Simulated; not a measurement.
# TiSi (triplet): PBE, BLYP, r2SCAN, B97M-V over vertical spin and charge gaps, def2-QZVPP

Aim: run TiSi (triplet) with these functionals over vertical spin and charge gaps, and hold them against the top wave-function level at the same points.

The runs use an electronic-structure code, Gaussian basis; def2-QZVPP, all electrons in the functionals.

To be run: PBE, BLYP, r2SCAN, B97M-V, at charge 0, triplet; charge 0, singlet; charge 0, quintet; charge 1, doublet; charge 1, quartet.

2 further runs of the same task are left out: 2 set aside as unsound or not needed.

## 1. What is computed

The geometry is a PBE0/def2-TZVP stationary point (not a proven minimum).

2 atoms, charge 0, spin multiplicity 3.

Atoms are counted from 1 here; the program's logs count them from 0.

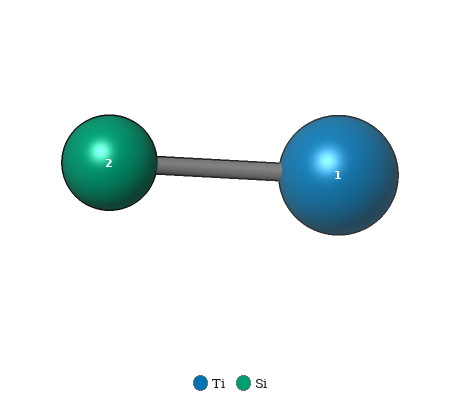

The structure; titanium blue, silicon teal; atoms are numbered from 1 in the order of the file.

No dispersion term is added; B97M-V holds VV10 nonlocal correlation.

The geometry shown and the zero of energy belong to the point charge 0, triplet. The yardstick, UCCSD(T), and other wave-function levels (R restricted, U unrestricted, valence and pair active spaces) come from earlier runs.

## 2. PBE, charge 0, triplet

in.yaml reads:

```yaml
crystal:
  periodic: [false, false, false]
  atoms:
    - {symbol: Ti, position_ang: [0.000000, 0.000000, 0.000000]}
    - {symbol: Si, position_ang: [0.000000, 0.000000, 2.461600]}
basis:
  gaussian: {orbitals: "def2-QZVPP.json"}
magnetization: {spin_polarized: true, initial_magnetization: 2}
hamiltonian: {xc: {name: PBE}}
output: {orbitals: {seedname: orbitals}}
```

Run with:

```sh
> dft run in.yaml --threads 2 --pin off --events-out ev --progress --plain --max-ram 24576MiB --backend cuda --devices 0, --max-vram 18GiB
```

The log of the run:

```text
Functional definition: PBE
  name "PBE"
  cite "Perdew, Burke & Ernzerhof, Phys. Rev. Lett. 77, 3865 (1996) doi:10.1103/PhysRevLett.77.3865"
  parent pbe
  parameter kappa = 0.804
  parameter beta = 0.06672455060314922
  exchange = pbe_x(kappa = kappa, mu = beta*pi^2/3)
  correlation = pbe_c(beta = beta)
821 factors; their error is unknown
mean field evaluation 1: about -30936.2242 eV, gradient 1.0e2 eV
mean field evaluation 2: about -30723.1074 eV, gradient 2.2e2 eV
mean field evaluation 4: about -30883.4951 eV, gradient 1.4e2 eV
mean field evaluation 8: about -30950.1457 eV, gradient 6.2e1 eV
mean field evaluation 16: about -30979.0839 eV, gradient 1.0e-1 eV
mean field evaluation 32: about -30979.0866 eV, gradient 1.5e-2 eV
mean field evaluation 64: about -30977.5793 eV, gradient 1.1e1 eV
mean field evaluation 96: about -30979.0876 eV, gradient 2.5e-2 eV
mean field evaluation 128: about -30979.0170 eV, gradient 7.5e-1 eV
mean field evaluation 160: about -30978.4924 eV, gradient 8.2e-1 eV
mean field evaluation 192: about -30978.5843 eV, gradient 6.4e0 eV
mean field evaluation 224: about -30978.3859 eV, gradient 1.2e0 eV
mean field evaluation 256: about -30979.0161 eV, gradient 1.5e-1 eV
mean field -30979.08662842 eV, -1138.4604352153 hartree, gradient 6.5e-6 eV, S^2 2.445641; 20 other end points of the search recorded, 0 dependent functions left out
reference -30979.08666456 eV, -1138.4604365436 hartree; 19, 17 occupied and 144, 146 virtual orbitals, 821 factors
Total energy: -30979.08666456 eV, -1138.4604365436 hartree
```

Run time: 30 s. Hardware: 1 × H100 (card shared with other runs) with 2 threads of AMD EPYC 7R13, shared host; peak host memory 0.86 GiB.

From the report: ⟨S²⟩ of the determinant 2.446 (pure triplet: 2.00).

## 3. PBE, charge 0, singlet

Changes to in.yaml since step 2:

```diff
@@ -7,3 +7,3 @@
   gaussian: {orbitals: "def2-QZVPP.json"}
-magnetization: {spin_polarized: true, initial_magnetization: 2}
+magnetization: {spin_polarized: true, initial_magnetization: 0}
 hamiltonian: {xc: {name: PBE}}
```

Launched as before.

The log of the run, cut to the lines that bear on the results:

```text
Functional definition: PBE
  name "PBE"
  cite "Perdew, Burke & Ernzerhof, Phys. Rev. Lett. 77, 3865 (1996) doi:10.1103/PhysRevLett.77.3865"
  parent pbe
[...]
821 factors; their error is unknown
[...]
mean field -30979.02457880 eV, -1138.4581549338 hartree, gradient 9.3e-6 eV, S^2 1.702812; 35 other end points of the search recorded, 0 dependent functions left out
reference -30979.02461525 eV, -1138.4581562732 hartree; 18, 18 occupied and 145, 145 virtual orbitals, 821 factors
Total energy: -30979.02461525 eV, -1138.4581562732 hartree
```

Run time: 43 s. Hardware: 1 × H100 (card shared with other runs) with 2 threads of AMD EPYC 7R13, shared host; peak host memory 0.86 GiB.

From the report: ⟨S²⟩ of the determinant 1.703 (pure singlet: 0.00). The determinant is far from a pure spin state, so its energy mixes those of several spin states (harmless only where they are near-degenerate, as at dissociation).

From charge 0, triplet: +0.062 eV.

## 4. PBE, charge 0, quintet

Changes to in.yaml since step 3:

```diff
@@ -7,3 +7,3 @@
   gaussian: {orbitals: "def2-QZVPP.json"}
-magnetization: {spin_polarized: true, initial_magnetization: 0}
+magnetization: {spin_polarized: true, initial_magnetization: 4}
 hamiltonian: {xc: {name: PBE}}
```

Launched as before.

The log of the run, cut to the lines that bear on the results:

```text
Functional definition: PBE
  name "PBE"
  cite "Perdew, Burke & Ernzerhof, Phys. Rev. Lett. 77, 3865 (1996) doi:10.1103/PhysRevLett.77.3865"
  parent pbe
[...]
821 factors; their error is unknown
[...]
mean field -30979.34078923 eV, -1138.4697754528 hartree, gradient 2.4e-5 eV, S^2 6.011398; 15 other end points of the search recorded, 0 dependent functions left out
reference -30979.34082678 eV, -1138.4697768329 hartree; 20, 16 occupied and 143, 147 virtual orbitals, 821 factors
Total energy: -30979.34082678 eV, -1138.4697768329 hartree
```

It took 37 s on 1 × H100 (card shared with other runs) with 2 threads of AMD EPYC 7R13, shared host; peak host memory 0.86 GiB.

From the report: ⟨S²⟩ of the determinant 6.011 (pure quintet: 6.00).

From charge 0, triplet: -0.254 eV.

## 5. PBE, charge 1, doublet

Changes to in.yaml since step 4:

```diff
@@ -7,3 +7,4 @@
   gaussian: {orbitals: "def2-QZVPP.json"}
-magnetization: {spin_polarized: true, initial_magnetization: 4}
+total_charge: 1
+magnetization: {spin_polarized: true, initial_magnetization: 1}
 hamiltonian: {xc: {name: PBE}}
```

Same command.

The log of the run, cut to the lines that bear on the results:

```text
Functional definition: PBE
  name "PBE"
  cite "Perdew, Burke & Ernzerhof, Phys. Rev. Lett. 77, 3865 (1996) doi:10.1103/PhysRevLett.77.3865"
  parent pbe
[...]
821 factors; their error is unknown
[...]
mean field -30972.40012498 eV, -1138.2147107464 hartree, gradient 2.7e-6 eV, S^2 1.734843; 42 other end points of the search recorded, 0 dependent functions left out
reference -30972.40016268 eV, -1138.2147121316 hartree; 18, 17 occupied and 145, 146 virtual orbitals, 821 factors
Total energy: -30972.40016268 eV, -1138.2147121316 hartree
```

It took 23 s on 1 × H100 (card shared with other runs) with 2 threads of AMD EPYC 7R13, shared host; peak host memory 0.87 GiB.

From the report: ⟨S²⟩ of the determinant 1.735 (pure doublet: 0.75). The determinant is far from a pure spin state, so its energy mixes those of several spin states (harmless only where they are near-degenerate, as at dissociation).

From charge 0, triplet: +6.687 eV.

## 6. PBE, charge 1, quartet

Changes to in.yaml since step 5:

```diff
@@ -8,3 +8,3 @@
 total_charge: 1
-magnetization: {spin_polarized: true, initial_magnetization: 1}
+magnetization: {spin_polarized: true, initial_magnetization: 3}
 hamiltonian: {xc: {name: PBE}}
```

Same command.

The log of the run, cut to the lines that bear on the results:

```text
Functional definition: PBE
  name "PBE"
  cite "Perdew, Burke & Ernzerhof, Phys. Rev. Lett. 77, 3865 (1996) doi:10.1103/PhysRevLett.77.3865"
  parent pbe
[...]
821 factors; their error is unknown
[...]
mean field -30972.73807187 eV, -1138.2271300655 hartree, gradient 8.7e-6 eV, S^2 3.763408; 6 other end points of the search recorded, 0 dependent functions left out
reference -30972.73811123 eV, -1138.2271315116 hartree; 19, 16 occupied and 144, 147 virtual orbitals, 821 factors
Total energy: -30972.73811123 eV, -1138.2271315116 hartree
```

It took 13 s on 1 × H100 (card shared with other runs) with 2 threads of AMD EPYC 7R13, shared host; peak host memory 0.84 GiB.

From the report: ⟨S²⟩ of the determinant 3.763 (pure quartet: 3.75).

From charge 0, triplet: +6.349 eV.

## 7. BLYP, charge 0, triplet

in.yaml reads:

```yaml
crystal:
  periodic: [false, false, false]
  atoms:
    - {symbol: Ti, position_ang: [0.000000, 0.000000, 0.000000]}
    - {symbol: Si, position_ang: [0.000000, 0.000000, 2.461600]}
basis:
  gaussian: {orbitals: "def2-QZVPP.json"}
magnetization: {spin_polarized: true, initial_magnetization: 2}
hamiltonian: {xc: {name: BLYP}}
```

Launched as before.

The log of the run, cut to the lines that bear on the results:

```text
Functional definition: BLYP
  name "BLYP"
  cite "Becke, Phys. Rev. A 38, 3098 (1988) doi:10.1103/PhysRevA.38.3098"
  cite "Lee, Yang & Parr, Phys. Rev. B 37, 785 (1988) doi:10.1103/PhysRevB.37.785"
[...]
821 factors; their error is unknown
[...]
mean field -30990.13763983 eV, -1138.8665523939 hartree, gradient 2.7e-6 eV, S^2 2.431789; 20 other end points of the search recorded, 0 dependent functions left out
reference -30990.13787731 eV, -1138.8665611211 hartree; 19, 17 occupied and 144, 146 virtual orbitals, 821 factors
Total energy: -30990.13787731 eV, -1138.8665611211 hartree
```

Wall time 20 s (1 × H100 (card shared with other runs) with 2 threads of AMD EPYC 7R13, shared host); peak host memory 0.86 GiB.

From the report: ⟨S²⟩ of the determinant 2.432 (pure triplet: 2.00).

## 8. BLYP, charge 0, singlet

Changes to in.yaml since step 7:

```diff
@@ -7,3 +7,3 @@
   gaussian: {orbitals: "def2-QZVPP.json"}
-magnetization: {spin_polarized: true, initial_magnetization: 2}
+magnetization: {spin_polarized: true, initial_magnetization: 0}
 hamiltonian: {xc: {name: BLYP}}
```

The command is unchanged.

The log of the run, cut to the lines that bear on the results:

```text
Functional definition: BLYP
  name "BLYP"
  cite "Becke, Phys. Rev. A 38, 3098 (1988) doi:10.1103/PhysRevA.38.3098"
  cite "Lee, Yang & Parr, Phys. Rev. B 37, 785 (1988) doi:10.1103/PhysRevB.37.785"
[...]
821 factors; their error is unknown
[...]
mean field -30990.08081510 eV, -1138.8644641238 hartree, gradient 7.8e-6 eV, S^2 1.570860; 35 other end points of the search recorded, 0 dependent functions left out
reference -30990.08105188 eV, -1138.8644728252 hartree; 18, 18 occupied and 145, 145 virtual orbitals, 821 factors
Total energy: -30990.08105188 eV, -1138.8644728252 hartree
```

Wall time 35 s (1 × H100 (card shared with other runs) with 2 threads of AMD EPYC 7R13, shared host); peak host memory 0.86 GiB.

From the report: ⟨S²⟩ of the determinant 1.571 (pure singlet: 0.00). The determinant is far from a pure spin state, so its energy mixes those of several spin states (harmless only where they are near-degenerate, as at dissociation).

From charge 0, triplet: +0.057 eV.

## 9. BLYP, charge 0, quintet

Changes to in.yaml since step 8:

```diff
@@ -7,3 +7,3 @@
   gaussian: {orbitals: "def2-QZVPP.json"}
-magnetization: {spin_polarized: true, initial_magnetization: 0}
+magnetization: {spin_polarized: true, initial_magnetization: 4}
 hamiltonian: {xc: {name: BLYP}}
```

Same command.

The log of the run, cut to the lines that bear on the results:

```text
Functional definition: BLYP
  name "BLYP"
  cite "Becke, Phys. Rev. A 38, 3098 (1988) doi:10.1103/PhysRevA.38.3098"
  cite "Lee, Yang & Parr, Phys. Rev. B 37, 785 (1988) doi:10.1103/PhysRevB.37.785"
[...]
821 factors; their error is unknown
[...]
mean field -30990.32111066 eV, -1138.8732948226 hartree, gradient 7.6e-6 eV, S^2 6.006804; 6 other end points of the search recorded, 0 dependent functions left out
reference -30990.32134835 eV, -1138.8733035575 hartree; 20, 16 occupied and 143, 147 virtual orbitals, 821 factors
Total energy: -30990.32134835 eV, -1138.8733035575 hartree
```

Run time: 27 s. Hardware: 1 × H100 (card shared with other runs) with 2 threads of AMD EPYC 7R13, shared host; peak host memory 0.85 GiB.

From the report: ⟨S²⟩ of the determinant 6.007 (pure quintet: 6.00).

From charge 0, triplet: -0.183 eV.

## 10. BLYP, charge 1, doublet

Changes to in.yaml since step 9:

```diff
@@ -7,3 +7,4 @@
   gaussian: {orbitals: "def2-QZVPP.json"}
-magnetization: {spin_polarized: true, initial_magnetization: 4}
+total_charge: 1
+magnetization: {spin_polarized: true, initial_magnetization: 1}
 hamiltonian: {xc: {name: BLYP}}
```

The command is unchanged.

The log of the run, cut to the lines that bear on the results:

```text
Functional definition: BLYP
  name "BLYP"
  cite "Becke, Phys. Rev. A 38, 3098 (1988) doi:10.1103/PhysRevA.38.3098"
  cite "Lee, Yang & Parr, Phys. Rev. B 37, 785 (1988) doi:10.1103/PhysRevB.37.785"
[...]
821 factors; their error is unknown
[...]
mean field -30983.57838234 eV, -1138.6255041272 hartree, gradient 8.6e-6 eV, S^2 1.696989; 37 other end points of the search recorded, 0 dependent functions left out
reference -30983.57863922 eV, -1138.6255135674 hartree; 18, 17 occupied and 145, 146 virtual orbitals, 821 factors
Total energy: -30983.57863922 eV, -1138.6255135674 hartree
```

Run time: 27 s. Hardware: 1 × H100 (card shared with other runs) with 2 threads of AMD EPYC 7R13, shared host; peak host memory 0.85 GiB.

From the report: ⟨S²⟩ of the determinant 1.697 (pure doublet: 0.75). The determinant is far from a pure spin state, so its energy mixes those of several spin states (harmless only where they are near-degenerate, as at dissociation).

From charge 0, triplet: +6.559 eV.

## 11. BLYP, charge 1, quartet

Changes to in.yaml since step 10:

```diff
@@ -8,3 +8,3 @@
 total_charge: 1
-magnetization: {spin_polarized: true, initial_magnetization: 1}
+magnetization: {spin_polarized: true, initial_magnetization: 3}
 hamiltonian: {xc: {name: BLYP}}
```

The command is unchanged.

The log of the run, cut to the lines that bear on the results:

```text
Functional definition: BLYP
  name "BLYP"
  cite "Becke, Phys. Rev. A 38, 3098 (1988) doi:10.1103/PhysRevA.38.3098"
  cite "Lee, Yang & Parr, Phys. Rev. B 37, 785 (1988) doi:10.1103/PhysRevB.37.785"
[...]
821 factors; their error is unknown
[...]
mean field -30983.86370372 eV, -1138.6359894947 hartree, gradient 1.0e-5 eV, S^2 3.755919; 4 other end points of the search recorded, 0 dependent functions left out
reference -30983.86396332 eV, -1138.6359990348 hartree; 19, 16 occupied and 144, 147 virtual orbitals, 821 factors
Total energy: -30983.86396332 eV, -1138.6359990348 hartree
```

Wall time 15 s (1 × H100 (card shared with other runs) with 2 threads of AMD EPYC 7R13, shared host); peak host memory 0.88 GiB.

From the report: ⟨S²⟩ of the determinant 3.756 (pure quartet: 3.75).

From charge 0, triplet: +6.274 eV.

## 12. r2SCAN, charge 0, triplet

in.yaml reads:

```yaml
crystal:
  periodic: [false, false, false]
  atoms:
    - {symbol: Ti, position_ang: [0.000000, 0.000000, 0.000000]}
    - {symbol: Si, position_ang: [0.000000, 0.000000, 2.461600]}
basis:
  gaussian: {orbitals: "def2-QZVPP.json"}
magnetization: {spin_polarized: true, initial_magnetization: 2}
hamiltonian: {xc: {name: r2SCAN}}
```

The command is unchanged.

The log of the run, cut to the lines that bear on the results:

```text
Functional definition: r2SCAN
  name "r2SCAN"
  cite "Furness, Kaplan, Ning, Perdew & Sun, J. Phys. Chem. Lett. 11, 8208 (2020) doi:10.1021/acs.jpclett.0c02405"
  cite "Furness, Kaplan, Ning, Perdew & Sun, J. Phys. Chem. Lett. 11, 9248 (2020) doi:10.1021/acs.jpclett.0c03077"
  parent r2scan
[...]
821 factors; their error is unknown
[...]
mean field -30987.41541732 eV, -1138.7665125618 hartree, gradient 1.1e-6 eV, S^2 3.188836; 31 other end points of the search recorded, 0 dependent functions left out
reference -30987.41544106 eV, -1138.7665134345 hartree; 19, 17 occupied and 144, 146 virtual orbitals, 821 factors
Total energy: -30987.41544106 eV, -1138.7665134345 hartree
```

Wall time 43 s (1 × H100 (card shared with other runs) with 2 threads of AMD EPYC 7R13, shared host); peak host memory 0.88 GiB.

From the report: ⟨S²⟩ of the determinant 3.189 (pure triplet: 2.00). The determinant is far from a pure spin state, so its energy mixes those of several spin states (harmless only where they are near-degenerate, as at dissociation).

## 13. r2SCAN, charge 0, singlet

Changes to in.yaml since step 12:

```diff
@@ -7,3 +7,3 @@
   gaussian: {orbitals: "def2-QZVPP.json"}
-magnetization: {spin_polarized: true, initial_magnetization: 2}
+magnetization: {spin_polarized: true, initial_magnetization: 0}
 hamiltonian: {xc: {name: r2SCAN}}
```

Launched as before.

The log of the run, cut to the lines that bear on the results:

```text
Functional definition: r2SCAN
  name "r2SCAN"
  cite "Furness, Kaplan, Ning, Perdew & Sun, J. Phys. Chem. Lett. 11, 8208 (2020) doi:10.1021/acs.jpclett.0c02405"
  cite "Furness, Kaplan, Ning, Perdew & Sun, J. Phys. Chem. Lett. 11, 9248 (2020) doi:10.1021/acs.jpclett.0c03077"
  parent r2scan
[...]
821 factors; their error is unknown
[...]
mean field -30987.38226714 eV, -1138.7652943154 hartree, gradient 2.6e-6 eV, S^2 2.255322; 30 other end points of the search recorded, 0 dependent functions left out
reference -30987.38229042 eV, -1138.7652951709 hartree; 18, 18 occupied and 145, 145 virtual orbitals, 821 factors
Total energy: -30987.38229042 eV, -1138.7652951709 hartree
```

Run time: 44 s. Hardware: 1 × H100 (card shared with other runs) with 2 threads of AMD EPYC 7R13, shared host; peak host memory 0.9 GiB.

From the report: ⟨S²⟩ of the determinant 2.255 (pure singlet: 0.00). The determinant is far from a pure spin state, so its energy mixes those of several spin states (harmless only where they are near-degenerate, as at dissociation).

From charge 0, triplet: +0.033 eV.

## 14. r2SCAN, charge 0, quintet

Changes to in.yaml since step 13:

```diff
@@ -7,3 +7,3 @@
   gaussian: {orbitals: "def2-QZVPP.json"}
-magnetization: {spin_polarized: true, initial_magnetization: 0}
+magnetization: {spin_polarized: true, initial_magnetization: 4}
 hamiltonian: {xc: {name: r2SCAN}}
```

Same command.

The log of the run, cut to the lines that bear on the results:

```text
Functional definition: r2SCAN
  name "r2SCAN"
  cite "Furness, Kaplan, Ning, Perdew & Sun, J. Phys. Chem. Lett. 11, 8208 (2020) doi:10.1021/acs.jpclett.0c02405"
  cite "Furness, Kaplan, Ning, Perdew & Sun, J. Phys. Chem. Lett. 11, 9248 (2020) doi:10.1021/acs.jpclett.0c03077"
  parent r2scan
[...]
821 factors; their error is unknown
[...]
mean field -30987.58862364 eV, -1138.7728777768 hartree, gradient 4.5e-6 eV, S^2 6.038777; 12 other end points of the search recorded, 0 dependent functions left out
reference -30987.58864780 eV, -1138.7728786648 hartree; 20, 16 occupied and 143, 147 virtual orbitals, 821 factors
Total energy: -30987.58864780 eV, -1138.7728786648 hartree
```

Wall time 47 s (1 × H100 (card shared with other runs) with 2 threads of AMD EPYC 7R13, shared host); peak host memory 0.87 GiB.

From the report: ⟨S²⟩ of the determinant 6.039 (pure quintet: 6.00).

From charge 0, triplet: -0.173 eV.

## 15. r2SCAN, charge 1, doublet

Changes to in.yaml since step 14:

```diff
@@ -7,3 +7,4 @@
   gaussian: {orbitals: "def2-QZVPP.json"}
-magnetization: {spin_polarized: true, initial_magnetization: 4}
+total_charge: 1
+magnetization: {spin_polarized: true, initial_magnetization: 1}
 hamiltonian: {xc: {name: r2SCAN}}
```

Same command.

The log of the run, cut to the lines that bear on the results:

```text
Functional definition: r2SCAN
  name "r2SCAN"
  cite "Furness, Kaplan, Ning, Perdew & Sun, J. Phys. Chem. Lett. 11, 8208 (2020) doi:10.1021/acs.jpclett.0c02405"
  cite "Furness, Kaplan, Ning, Perdew & Sun, J. Phys. Chem. Lett. 11, 9248 (2020) doi:10.1021/acs.jpclett.0c03077"
  parent r2scan
[...]
821 factors; their error is unknown
[...]
mean field -30980.74993602 eV, -1138.5215606421 hartree, gradient 2.2e-6 eV, S^2 2.255808; 43 other end points of the search recorded, 0 dependent functions left out
reference -30980.74995384 eV, -1138.5215612971 hartree; 18, 17 occupied and 145, 146 virtual orbitals, 821 factors
Total energy: -30980.74995384 eV, -1138.5215612971 hartree
```

Run time: 56 s. Hardware: 1 × H100 (card shared with other runs) with 2 threads of AMD EPYC 7R13, shared host; peak host memory 0.86 GiB.

From the report: ⟨S²⟩ of the determinant 2.256 (pure doublet: 0.75). The determinant is far from a pure spin state, so its energy mixes those of several spin states (harmless only where they are near-degenerate, as at dissociation).

From charge 0, triplet: +6.665 eV.

## 16. r2SCAN, charge 1, quartet

Changes to in.yaml since step 15:

```diff
@@ -8,3 +8,3 @@
 total_charge: 1
-magnetization: {spin_polarized: true, initial_magnetization: 1}
+magnetization: {spin_polarized: true, initial_magnetization: 3}
 hamiltonian: {xc: {name: r2SCAN}}
```

Launched as before.

The log of the run, cut to the lines that bear on the results:

```text
Functional definition: r2SCAN
  name "r2SCAN"
  cite "Furness, Kaplan, Ning, Perdew & Sun, J. Phys. Chem. Lett. 11, 8208 (2020) doi:10.1021/acs.jpclett.0c02405"
  cite "Furness, Kaplan, Ning, Perdew & Sun, J. Phys. Chem. Lett. 11, 9248 (2020) doi:10.1021/acs.jpclett.0c03077"
  parent r2scan
[...]
821 factors; their error is unknown
[...]
mean field -30980.98180157 eV, -1138.5300815442 hartree, gradient 2.1e-6 eV, S^2 4.224955; 16 other end points of the search recorded, 0 dependent functions left out
reference -30980.98181969 eV, -1138.5300822100 hartree; 19, 16 occupied and 144, 147 virtual orbitals, 821 factors
Total energy: -30980.98181969 eV, -1138.5300822100 hartree
```

It took 29 s on 1 × H100 (card shared with other runs) with 2 threads of AMD EPYC 7R13, shared host; peak host memory 0.86 GiB.

From the report: ⟨S²⟩ of the determinant 4.225 (pure quartet: 3.75).

From charge 0, triplet: +6.434 eV.

(Continued in part 2 of 2.)
